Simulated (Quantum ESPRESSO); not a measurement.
# Counting the atoms in a cell of LiCl

LiCl (space group Fm3̄m, No. 225); a = 5.063 Å. Cell and atoms were relaxed with PBEsol in Quantum ESPRESSO.

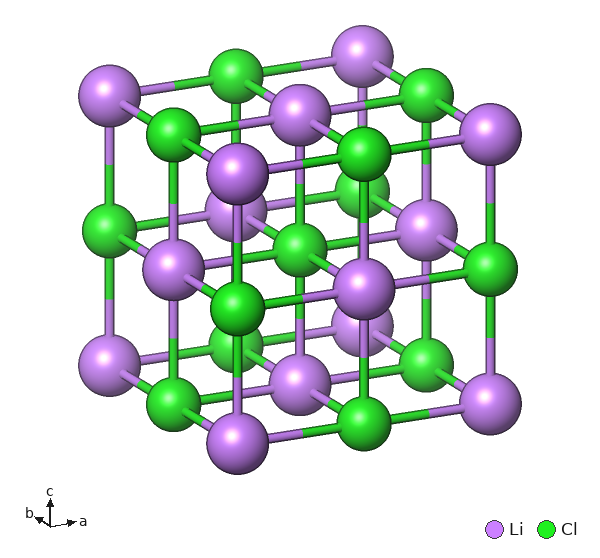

The picture shows more atoms than one cell owns: a corner is shared by eight cells, an edge by four and a face by two. That gives:

| element | place | drawn | share of each | atoms |
| --- | --- | --- | --- | --- |
| Li | at a corner | 8 | 1/8 | 1 |
| Li | on a face | 6 | 1/2 | 3 |
| Cl | on an edge | 12 | 1/4 | 3 |
| Cl | inside | 1 | 1 | 1 |

So the cell holds 4 Li and 4 Cl, which is four formula units of LiCl.

Its volume is 129.80 Å³ and the atoms in it weigh 169.56 u, so the density is 169.56 × 1.6605 / 129.80 = 2.17 g/cm³.

Cost of the run (Quantum ESPRESSO's pw.x, cell relaxation, PBEsol, LiCl, 2 atoms, k-mesh 6×6×6, cutoff 1006.8 eV): 10 s of wall time on 4 MPI ranks of Arm Neoverse V1, shared host.

[This study's Quantum ESPRESSO runs used version 7.5.]
